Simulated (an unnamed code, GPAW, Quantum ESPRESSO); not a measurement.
# Bands by layer and vacuum level of monolayer Al5BiN4, part 3 of 5

Aim: the bands that angle-resolved photoemission would see on monolayer Al5BiN4, and the vacuum level. Spin–orbit coupling is left out of the bands unless a step names it.

unnamed code, Quantum ESPRESSO 7.5 and GPAW 26.7.0; DFT, PBEsol, plane-wave PAW, default files, scalar-relativistic (the session's first sound run).

So far, work function, upper face (eV): step 3 (relaxation) 4.07.

## Step 4: Layer-resolved bands, DOS and potential

The main run: bands along the zone's path, the projected DOS and the planar potential.

Contents of input.yaml:

```yaml
crystal:
  lattice:
    - [3.0953019037, 0.0, 0.0]
    - [-1.5476509518, 2.680610081, 0.0]
    - [0.0, 0.0, 28.0190143415]
  atoms:
    - { symbol: Al, position: [0.6666666667, 0.3333333333, 0.7299811371] }
    - { symbol: "N", position: [0.6666666667, 0.3333333333, 0.6619063767] }
    - { symbol: Al, position: [0.3333333333, 0.6666666667, 0.6402860694] }
    - { symbol: "N", position: [0.3333333333, 0.6666666667, 0.5728029899] }
    - { symbol: Al, position: [0.0, 0.0, 0.5507451066] }
    - { symbol: "N", position: [0.0, 0.0, 0.4833059297] }
    - { symbol: Al, position: [0.6666666667, 0.3333333333, 0.4612816117] }
    - { symbol: "N", position: [0.6666666667, 0.3333333333, 0.3938489276] }
    - { symbol: Al, position: [0.3333333333, 0.6666666667, 0.3714221306] }
    - { symbol: Bi, position: [0.3333333333, 0.6666666667, 0.2721025356] }
kpoints:
  mp_grid: { grid: [18, 18, 1] }
scf:
  occupations: { method: fermi_dirac, width: 0.05 }
  n_extra_bands: 10
hamiltonian:
  xc: pbesol
  pseudopotentials: { kind: paw }
output:
  forces: true
  write_potential: true
  volumetric_format: []
  efg: { contact_densities: true }
  dos:
    projected: true
    de: 0.05
    e_range: [-30, 12]
    method: { smearing: { sigma: 0.15, scheme: gaussian } }
  eigenstates:
    kpoints:
      - [0.33333333, 0.33333333, 0.0]
      - [0.31666667, 0.31666667, 0.0]
      - [0.3, 0.3, 0.0]
      - [0.28333333, 0.28333333, 0.0]
      - [0.26666667, 0.26666667, 0.0]
      - [0.25, 0.25, 0.0]
      # [... 40 more points ...]
      - [0.36666667, 0.26666667, 0.0]
      - [0.35, 0.3, 0.0]
    e_range: [-8.0, 4.0]
    unfold:
      supercell_matrix: [[1, 0, 0], [0, 1, 0], [0, 0, 1]]
      layers:
        axis: 3
        edges: [0.129342, 0.393513, 0.393613, 0.606444, 0.606544, 0.872741]
efield:
  axis: 3
  dipole_correction: true
```

Command:

```console
$ dft run input.yaml --threads 4 --pin off --max-ram 12288MiB --backend cpu --events-out ev --progress --plain --runs-dir out
```

Numbers of over 12 decimals in the logs are rounded to 6 here.

The log of the run:

```text
[...]
Bi: output.efg is read without spin–orbit coupling, which moves field gradients at and beside such atoms by some per cent and up to a factor of two; PAW files take it under magnetization.noncollinear and magnetization.spin_orbit
[...]
Crystal: 10 atoms, lattice volume = 232.482 Å³
Basis set: ecut = 420 eV, 4497 PW (Γ), exchange–correlation on 48×48×384 points (8 copies of the dense FFT grid, shifted against one another)
Bands: 35, of which v1, the nominal top of the filled ones, is band 25 counted from 1 (24 counted from 0)
Symmetry: 6 space group operations
[...]
k-points: 37 of 324 (time reversal used)
[...]
SCF iter   1: F=—  HF=-16388.743737 eV  |F-HF|=—  |Δ(HF+E_count)|=         —  Δρ=7.52e-3  dr2=8.91e-1  ethr=1.77e-3  p=-0.004 e·Å  D=-3.24e-3 V/Å  ΔV_dip=0.09 eV  dr2_dipole=5.52e-1  V_vac-E_F(+/−)=4.10/4.03 eV  ⟨swp⟩=10.2  Hψ=8024  notcnv=0  defer=39
[...]
SCF iter  10: F=-16388.668826 eV  HF=-16388.668826 eV  |F-HF|=2.39e-8  |Δ(HF+E_count)|=   9.73e-8  Δρ=3.88e-6  dr2=4.76e-8  ethr=2.00e-10  p=0.019 e·Å  D=1.47e-2 V/Å  ΔV_dip=-0.41 eV  dr2_dipole=2.83e-10  V_vac-E_F(+/−)=4.00/4.42 eV  ⟨swp⟩=23.2  Hψ=13386  notcnv=0
SCF 1 converged in 10 iterations: F = -16388.668826 eV  dr2 = 4.76e-8
[...]
NSCF: frozen V_eff on 48 k-points
efield: sawtooth ramp at fractional position 0.9510 (kept from the solve that this one continues, or follows in the run), width 0.1000; the density the first Hamiltonian is built on has a dipole p = 0.019 e·Å; the dipole correction subtracts the counter field D = 1.47e-2 V/Å, which shifts the + side's vacuum level by -0.41 eV against the − side's; the planar-averaged density in the ramp window peaks in size at 2.4e-6 e/Å³
[...]
SCF converged after 10 iterations
Free energy (F): -16388.668826 eV
[...]
Internal energy: -16388.661460 eV  (E = F + TS)
E sigma→0 (E₀):  -16388.665143 eV
Entropy (-TS):   -0.007366 eV (-0.737 meV/atom)
Fermi energy:    3.539754 eV
Dipole field:    D = 0.014755 V/Å  (p = 0.018957 e·Å, saw-weighted, corrected)
Work function:   Φ+ = 4.0042 eV   Φ− = 4.4176 eV
[...]
--- Forces (eV/Å), atoms counted from 1 ---
  atom   1  Al     0.00000000     0.00000000     0.05637072
  atom   2  N     -0.00000000    -0.00000000     0.07254438
  atom   3  Al    -0.00000000     0.00000000     0.00367338
  atom   4  N      0.00000000     0.00000000     0.06870809
  atom   5  Al    -0.00000000     0.00000000    -0.05038039
  atom   6  N      0.00000000     0.00000000     0.06541682
  atom   7  Al    -0.00000000     0.00000000    -0.06728792
  atom   8  N      0.00000000     0.00000000     0.05696802
  atom   9  Al    -0.00000000     0.00000000    -0.08740406
  atom  10  Bi     0.00000000    -0.00000000    -0.11851391
  max |Σ_I F_I| component: 9.51e-5 eV/Å
--- PAW observables at the nuclei: V_zz in 10²¹ V/m², potentials from the cell's mean, atoms counted from 1 ---
  atom   1  Al V_zz =    -3.146097   η = 0.0000   by run symmetry: allowed
            electrostatic potential = -1224.163730 V   contact ρ = 10045.903916 e/Å³
  atom   2  N  V_zz =    +0.009282   η = 0.0000   by run symmetry: allowed
            electrostatic potential = -510.235659 V   contact ρ = 1403.076894 e/Å³
  atom   3  Al V_zz =    +0.103533   η = 0.0000   by run symmetry: allowed
            electrostatic potential = -1225.440446 V   contact ρ = 10040.077646 e/Å³
  atom   4  N  V_zz =    -0.055886   η = 0.0000   by run symmetry: allowed
            electrostatic potential = -510.364246 V   contact ρ = 1402.694225 e/Å³
  atom   5  Al V_zz =    +0.023739   η = 0.0000   by run symmetry: allowed
            electrostatic potential = -1225.532557 V   contact ρ = 10040.112462 e/Å³
  atom   6  N  V_zz =    -0.102363   η = 0.0000   by run symmetry: allowed
            electrostatic potential = -510.399587 V   contact ρ = 1402.680780 e/Å³
  atom   7  Al V_zz =    +0.163891   η = 0.0000   by run symmetry: allowed
            electrostatic potential = -1225.546629 V   contact ρ = 10040.134719 e/Å³
  atom   8  N  V_zz =    +0.132765   η = 0.0000   by run symmetry: allowed
            electrostatic potential = -510.323064 V   contact ρ = 1402.919117 e/Å³
  atom   9  Al V_zz =    +1.402893   η = 0.0000   by run symmetry: allowed
            electrostatic potential = -1225.271878 V   contact ρ = 10041.020551 e/Å³
  atom  10  Bi V_zz =  -103.121908   η = 0.0000   by run symmetry: allowed
            electrostatic potential = -17822.576990 V   contact ρ = 17883854.713336 e/Å³
--- Band table (eV; the first three rows and the last of 37) ---
  k-point 0: bands = [... 21 lower, 1.0169, 1.1790, 1.1790, 4.8843, 5.3363, 6.6296, 7.3591, 7.8172, ... 6 higher]
  k-point 1: bands = [... 21 lower, 1.0080, 1.0509, 1.1720, 5.0122, 5.4350, 6.7239, 7.4435, 7.9056, ... 6 higher]
  k-point 2: bands = [... 21 lower, 0.9214, 1.0527, 1.1399, 5.3020, 5.6935, 6.9710, 7.6675, 8.1024, ... 6 higher]
  k-point 36: bands = [... 21 lower, -0.1449, 0.5302, 0.6900, 3.4342, 3.5612, 3.5720, 4.5281, 6.8382, ... 6 higher]
```

Run time: 21 s. Hardware: 4 threads of Arm Neoverse V2, shared host; peak memory 0.79 GiB.

Numbers from this step:

- free energy: -16388.6688 eV
- energy at zero smearing: -16388.6651 eV
- smearing term TS: 0.007366 eV
- Fermi energy: 3.540 eV
- zero of energy: Fermi level
- share of occupied states in no projected shell: 0.0065 of the occupied states in the window
- DOS at the Fermi level: 0.8804 states/eV/cell
- work function, upper face: 4.005 eV
- work function, lower face: 4.418 eV

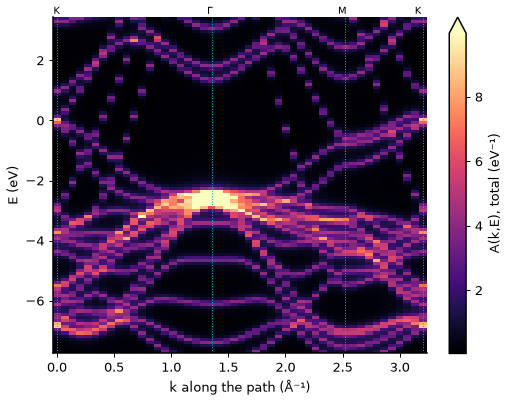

A(k,E), total over k along the path and E. Zero: Fermi level.

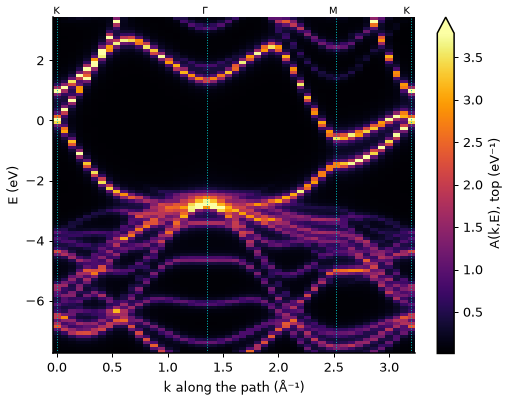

A(k,E), top over k along the path and E. Zero: Fermi level.

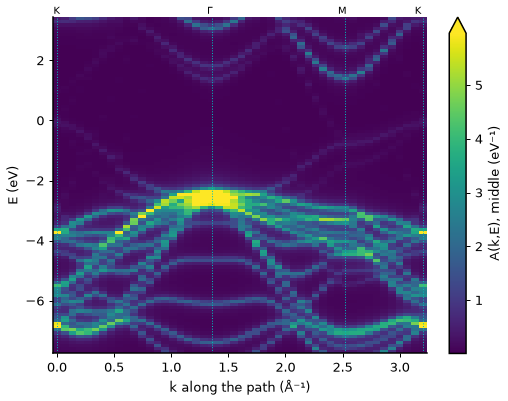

A(k,E), middle over k along the path and E. Zero: Fermi level.

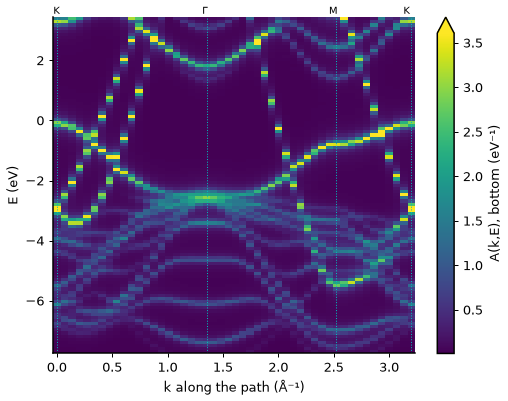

A(k,E), bottom over k along the path and E. Zero: Fermi level.

Peaks of A(k,E) at the labelled points: for each region the eleven nearest the zero at most, each over 6 % of that point's highest, and the highest may be left out; weight and spread sum the levels within three half widths or 0.3 eV, so near peaks share levels. Peaks of the spectral function, the first 40 of 119 rows:

| point | weight on | E (eV) | A (1/eV) | weight near the peak | rms spread of levels (eV) |
| --- | --- | --- | --- | --- | --- |
| K | total | -6.12 | 4.679 | 1 | 0 |
| K | total | -5.78 | 5.074 | 3 | 0.125 |
| K | total | -5.52 | 7.136 | 3 | 0.125 |
| K | total | -4.38 | 4.338 | 1 | 0 |
| K | total | -3.96 | 4.906 | 3 | 0.125 |
| K | total | -3.7 | 8.196 | 3 | 0.125 |
| K | total | -3 | 4.979 | 2 | 0.08 |
| K | total | -2.86 | 4.936 | 2 | 0.08 |
| K | total | 0.02 | 9.065 | 3 | 0.063 |
| K | total | 0.98 | 4.035 | 1 | 0 |
| K | total | 3.3 | 4.126 | 1 | 0 |
| K | top | -6.86 | 2.364 | 0.696 | 0.041 |
| K | top | -6.5 | 2.663 | 0.866 | 0.132 |
| K | top | -6.12 | 0.972 | 0.186 | 0 |
| K | top | -5.78 | 1.153 | 0.724 | 0.108 |
| K | top | -5.56 | 2.048 | 0.724 | 0.108 |
| K | top | -4.38 | 2.33 | 0.57 | 0 |
| K | top | -3.96 | 0.945 | 0.421 | 0.126 |
| K | top | -3.72 | 1.009 | 0.421 | 0.126 |
| K | top | 0.02 | 7.709 | 1.965 | 0.014 |
| K | top | 0.98 | 3.946 | 0.988 | 0 |
| K | middle | -6.8 | 7.405 | 2.11 | 0.034 |
| K | middle | -6.5 | 1.662 | 0.856 | 0.133 |
| K | middle | -6.12 | 2.152 | 0.442 | 0 |
| K | middle | -5.78 | 3.442 | 1.861 | 0.132 |
| K | middle | -5.5 | 4.13 | 1.861 | 0.132 |
| K | middle | -4.38 | 1.257 | 0.264 | 0 |
| K | middle | -3.96 | 2.604 | 2.123 | 0.113 |
| K | middle | -3.7 | 6.447 | 2.123 | 0.113 |
| K | middle | -2.86 | 0.463 | 0.144 | 0.079 |
| K | middle | 3.3 | 0.752 | 0.161 | 0 |
| K | bottom | -6.5 | 0.654 | 0.276 | 0.146 |
| K | bottom | -6.12 | 1.547 | 0.369 | 0 |
| K | bottom | -5.78 | 0.477 | 0.413 | 0.104 |
| K | bottom | -5.5 | 1.256 | 0.413 | 0.104 |
| K | bottom | -4.38 | 0.751 | 0.166 | 0 |
| K | bottom | -3.96 | 1.357 | 0.455 | 0.129 |
| K | bottom | -3.7 | 0.758 | 0.455 | 0.129 |
| K | bottom | -3 | 4.508 | 1.854 | 0.08 |
| K | bottom | -2.86 | 4.437 | 1.854 | 0.08 |

The DOS has structure finer than the step of the table below, so its rows give means over 2 eV, whole bins alone (the curve runs from -24.8 to 5.78 eV). Peaks (eV: height): total -22.4: 20.6, -14.8: 6.30, -6.8: 7.59, -3.1: 8.24; N 2p -6.8: 4.71, -5.0: 3.52, -3.1: 6.55; Al 3p -14.8: 1.63, 2.5: 1.80, 3.9: 2.19, 5.4: 1.62; Bi 6p -2.0: 0.955, -0.8: 1.09, -0.3: 0.865, 3.1: 0.780; Al 3s -6.8: 1.22, -6.0: 0.571, -5.0: 0.568, 5.5: 0.589.

The DOS by E, zero at the Fermi level; means over each step; 7 of 8 lines; values in states/eV/cell:

| E (eV) | total | N 2p | Al 3p | Bi 6p | Al 3s | Bi 6s | N 2s |
| --- | --- | --- | --- | --- | --- | --- | --- |
| -22 | 4.90 | 2.3e-5 | 0.00177 | 0.00580 | 5.8e-4 | 0.00252 | 4.4e-6 |
| -20 | 0 | 0 | 0 | 0 | 0 | 0 | 0 |
| -18 | 0.0339 | 1.4e-4 | 0.00471 | 3.0e-5 | 0.0127 | 2.1e-5 | 0.0161 |
| -16 | 2.36 | 0.0190 | 0.652 | 0.00154 | 0.308 | 0.00136 | 1.37 |
| -14 | 1.72 | 0.00519 | 0.425 | 0.0109 | 0.0590 | 0.0928 | 1.12 |
| -12 | 0.351 | 6.2e-4 | 0.0232 | 0.0711 | 0.00219 | 0.250 | 0.00244 |
| -10 | 0.487 | 0.00326 | 0.0192 | 0.0540 | 0.00958 | 0.397 | 0.00123 |
| -8 | 1.38 | 0.757 | 0.294 | 0.00684 | 0.243 | 0.0440 | 0.0296 |
| -6 | 3.94 | 2.42 | 0.650 | 0.101 | 0.553 | 0.0184 | 0.173 |
| -4 | 6.17 | 4.44 | 0.874 | 0.398 | 0.297 | 0.0354 | 0.0646 |
| -2 | 2.84 | 1.50 | 0.563 | 0.577 | 0.0966 | 0.0440 | 0.0103 |
| 0 | 1.12 | 0.0665 | 0.335 | 0.482 | 0.165 | 0.0350 | 0.00897 |
| 2 | 1.98 | 0.147 | 0.915 | 0.345 | 0.179 | 0.0271 | 0.151 |
| 4 | 4.19 | 0.515 | 1.67 | 0.489 | 0.257 | 0.0240 | 0.349 |

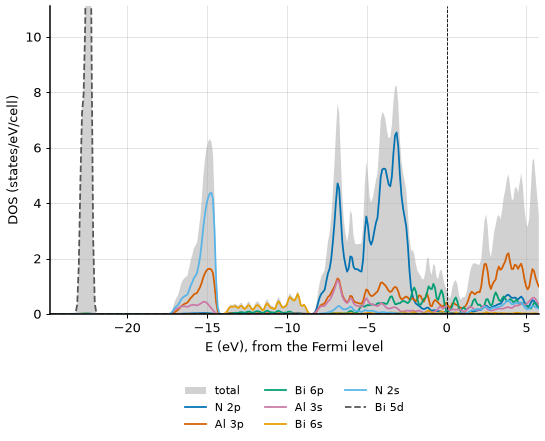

DOS against E. The peaks of deep states run off the scale.

Simulated valence spectra by photon energy, shown to 13 eV, since a deeper line would dwarf them at some energies; the 100 % can be that line's tail at the edge; this run's widths, added to any smearing of the DOS itself: Gaussian 0.3 eV, Lorentzian 0.05 eV plus 0.03 an eV of depth. Table of intensity by binding energy, zero at the Fermi level; values in % of the maximum within 13 eV:

| binding energy (eV) | 21.2 eV | 60 eV | 600 eV | 1486.7 eV | 8047.8 eV |
| --- | --- | --- | --- | --- | --- |
| 0 | 2.60 | 3.93 | 14.5 | 23.4 | 27.0 |
| 2 | 17.1 | 18.0 | 28.5 | 50.3 | 79.7 |
| 4 | 84.6 | 87.4 | 73.1 | 67.6 | 56.1 |
| 6 | 33.7 | 39.4 | 65.9 | 68.1 | 33.0 |
| 8 | 10.8 | 13.5 | 21.4 | 24.7 | 14.4 |
| 10 | 1.33 | 1.08 | 12.2 | 35.6 | 74.6 |
| 12 | - | 1.12 | 12.2 | 29.8 | 52.7 |

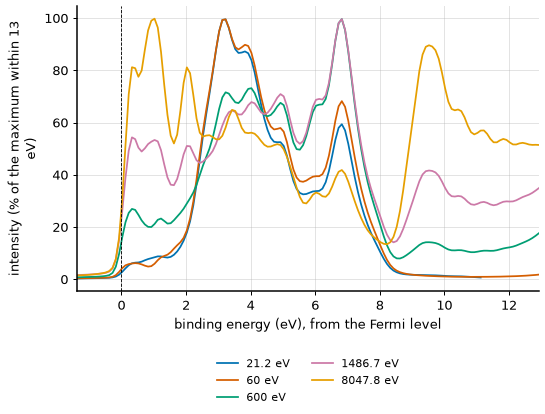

Intensity against binding energy.

Maxima picked by a test of local sharpness, so broad peaks and shoulders can be missing; peaks within 0.45 eV of a curve's cut are left out. Valence peaks, by row, the first 40 of 46 rows:

| photon energy (eV) | binding energy (eV) | height (% of the maximum within 13 eV) | main shell | its share (%) |
| --- | --- | --- | --- | --- |
| 21.2 | 6.8 | 59.53 | N 2p | 97.51 |
| 21.2 | 3.85 | 87.29 | N 2p | 96.9 |
| 21.2 | 3.2 | 100 | N 2p | 97.24 |
| 21.2 | 1.15 | 8.841 | Bi 6p | 48.45 |
| 60 | 22.45 | 68.75 | Bi 5d | 99.74 |
| 60 | 14.95 | 44.92 | N 2s | 90.52 |
| 60 | 6.8 | 68.27 | N 2p | 85.63 |
| 60 | 4.9 | 58 | N 2p | 89 |
| 60 | 3.85 | 89.93 | N 2p | 94.15 |
| 60 | 3.2 | 100 | N 2p | 95.07 |
| 60 | 0.45 | 6.213 | N 2p | 40.09 |
| 600 | 22.45 | 508.1 | Bi 5d | 99.76 |
| 600 | 14.95 | 336.4 | N 2s | 92.79 |
| 600 | 9.5 | 14.23 | Bi 6s | 68.62 |
| 600 | 6.8 | 100 | Al 3s | 41.46 |
| 600 | 4.95 | 67.73 | Al 3s | 34.42 |
| 600 | 4 | 73.39 | N 2p | 47.69 |
| 600 | 3.25 | 71.75 | N 2p | 57.27 |
| 600 | 1.2 | 23.36 | Bi 6p | 29.86 |
| 600 | 0.35 | 27.11 | Al 3s | 49.25 |
| 1487 | 22.45 | 2816 | Bi 5d | 99.94 |
| 1487 | 14.95 | 340.6 | N 2s | 90.45 |
| 1487 | 11.2 | 29.67 | Bi 6s | 61.8 |
| 1487 | 9.5 | 41.68 | Bi 6s | 78.63 |
| 1487 | 6.8 | 100 | Al 3s | 58.39 |
| 1487 | 6.1 | 69.19 | Al 3s | 47.4 |
| 1487 | 4.95 | 71.06 | Al 3s | 44.09 |
| 1487 | 4.05 | 67.97 | Al 3s | 35.67 |
| 1487 | 3.4 | 64.69 | Bi 6p | 31.8 |
| 1487 | 2.05 | 51.48 | Bi 6p | 58.89 |
| 1487 | 1.05 | 53.47 | Bi 6p | 68.03 |
| 1487 | 0.35 | 54.85 | Bi 6p | 50.85 |
| 8048 | 22.45 | 2270 | Bi 5d | 99.92 |
| 8048 | 14.95 | 96.29 | N 2s | 81.66 |
| 8048 | 12.4 | 52.28 | Bi 6s | 77.19 |
| 8048 | 11.85 | 53.79 | Bi 6s | 78.12 |
| 8048 | 11.2 | 57.17 | Bi 6s | 80.02 |
| 8048 | 10.45 | 65.07 | Bi 6s | 83.75 |
| 8048 | 9.5 | 89.65 | Bi 6s | 91.22 |
| 8048 | 6.8 | 41.96 | Al 3s | 61.13 |

The planar mean, electrostatic potential oscillates, so the rows of the table below give means over windows of 2.48 Å about each position, cut where the curve ends. Its maxima inside the range that stand out by 2 % of the span (Å: eV): 9.0: 1.57, 11.8: 0.236, 14.3: 0.185, 16.8: 0.127, 19.3: 0.0594. Its minima: 7.6: -24.6, 10.9: -12.3, 13.4: -12.4, 15.9: -12.3, 18.4: -12.5, 20.3: -6.10.

From the Fermi level. Planar mean, electrostatic potential against z; means over each step:

| z (Å) | planar mean, electrostatic potential (eV) |
| --- | --- |
| 1.24 | 4.36 |
| 3.72 | 4.41 |
| 6.20 | -1.77 |
| 8.68 | -7.80 |
| 11.16 | -5.77 |
| 13.64 | -5.83 |
| 16.12 | -5.85 |
| 18.60 | -5.93 |
| 21.08 | -2.00 |
| 23.56 | 3.95 |
| 26.04 | 4.02 |

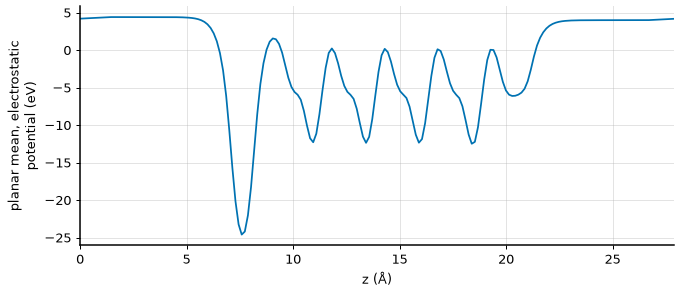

Planar mean, electrostatic potential, plotted against z.

The intensity has structure finer than the step of the table below, so its rows give means over 2 eV, whole bins alone (the curve runs from -24.8 to 1.38 eV). Peaks (eV: height): Al K-beta -15.0: 100.0, -6.8: 85.0, -3.9: 98.7; Al K-beta, E along x -15.0: 103, -6.8: 89.6, -3.9: 103; Al K-beta, E along y -15.0: 103, -6.8: 89.6, -3.9: 103; Al K-beta, E along z -15.0: 94.6, -6.8: 75.7, -3.9: 90.5, -0.7: 61.4; Al L2,3 -15.3: 37.3, -6.8: 100.0, -0.3: 24.7.

Shapes are the site's partial DOS without matrix elements, which overweights lines from ligand s bands. Table of intensity by emission energy less the core level's binding energy, zero at the Fermi level; means over each step; 7 of 9 lines; values in % of the unpolarised maximum:

| emission energy less the core level's binding energy (eV) | Al K-beta | Al K-beta, E along x | Al K-beta, E along y | Al K-beta, E along z | Al L2,3 | N K | N K, E along x |
| --- | --- | --- | --- | --- | --- | --- | --- |
| -22 | 1.14 | 1.09 | 1.09 | 1.22 | 0.282 | 0.0524 | 0.0525 |
| -20 | 2.03 | 2.03 | 2.03 | 2.03 | 0.517 | 0.0696 | 0.0699 |
| -18 | 8.08 | 8.01 | 8.01 | 8.21 | 4.23 | 0.114 | 0.116 |
| -16 | 61.4 | 62.1 | 62.1 | 59.9 | 30.7 | 0.417 | 0.435 |
| -14 | 44.6 | 44.8 | 44.8 | 44.3 | 9.48 | 0.313 | 0.317 |
| -12 | 7.46 | 5.59 | 5.59 | 11.2 | 1.16 | 0.363 | 0.358 |
| -10 | 6.46 | 5.05 | 5.05 | 9.30 | 2.11 | 0.936 | 0.942 |
| -8 | 36.7 | 37.5 | 37.5 | 35.0 | 31.7 | 16.9 | 17.1 |
| -6 | 70.3 | 74.7 | 74.7 | 61.3 | 63.2 | 44.1 | 42.7 |
| -4 | 89.7 | 92.8 | 92.8 | 83.5 | 35.8 | 79.9 | 82.6 |
| -2 | 64.7 | 65.7 | 65.7 | 62.4 | 13.0 | 31.5 | 30.4 |
| 0 | 24.6 | 19.9 | 19.9 | 32.4 | 10.8 | 1.98 | 1.58 |

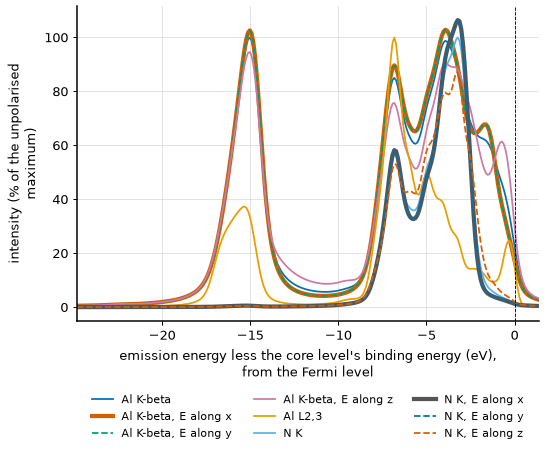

Intensity against emission energy less the core level's binding energy.

The broadened DOS, unweighted empty DOS by E, zero at the Fermi level; read off at these points:

| E (eV) | broadened DOS, unweighted empty DOS (states/eV/cell) |
| --- | --- |
| -0.50 | 0.0101 |
| 0.00 | 0.367 |
| 0.50 | 0.938 |
| 1.00 | 0.719 |
| 1.50 | 1.43 |
| 2.00 | 1.99 |
| 2.50 | 2.86 |
| 3.00 | 2.96 |
| 3.50 | 3.97 |
| 3.88 | 4.54 |
| 4.00 | 4.51 |
| 4.50 | 4.53 |
| 5.00 | 3.92 |

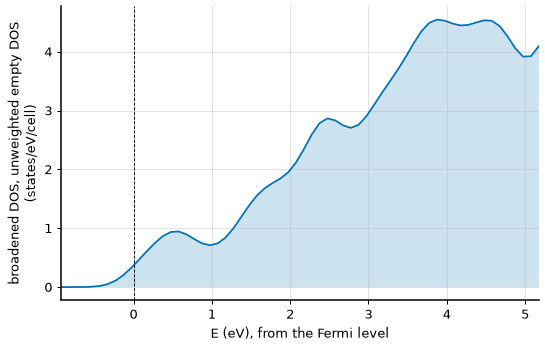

Broadened DOS, unweighted empty DOS against E.

The spectra weight each projected shell by its atomic cross section (Dirac–Hartree–Slater) and angular factor, for linear light with the analyser at 0° from the polarisation. Broadening, on top of any smearing of the DOS itself: a Gaussian of 0.3 eV and a Lorentzian of 0.05 eV plus 0.03 times the binding energy (full widths), Fermi edge at 300 K. Each atom is damped by exp[−depth/(λ cos θ)], θ = 0° from the normal, λ from the universal curve. Curves are cut 10 eV under the photon energy, above any shell that the free atom's threshold puts out of reach, or at the lower edge of the window: 11.2 eV at 21.2 eV, 24.9 eV at 60 eV, 24.9 eV at 600 eV, 24.9 eV at 1486.7 eV and 24.9 eV at 8047.8 eV. Dipole terms alone, which is rough above 3 keV; no background, satellites or final-state effects.

[end of part 3 of 5]

[Logs are printed without paths, hosts, clocks, repeated set-up lines and the standing remarks that a program may print on its own settings, such as how far it seeks lower states.]

[Hosts, paths, dates, database ids (printed as entryN), source tags and the programs' standing remarks are cut or masked in the printed files.]

[Maps of the electrostatic potential energy from the unnamed code leave out the sawtooth potential of an applied field or a dipole correction, so their vacuum need not be flat; work functions include it.]
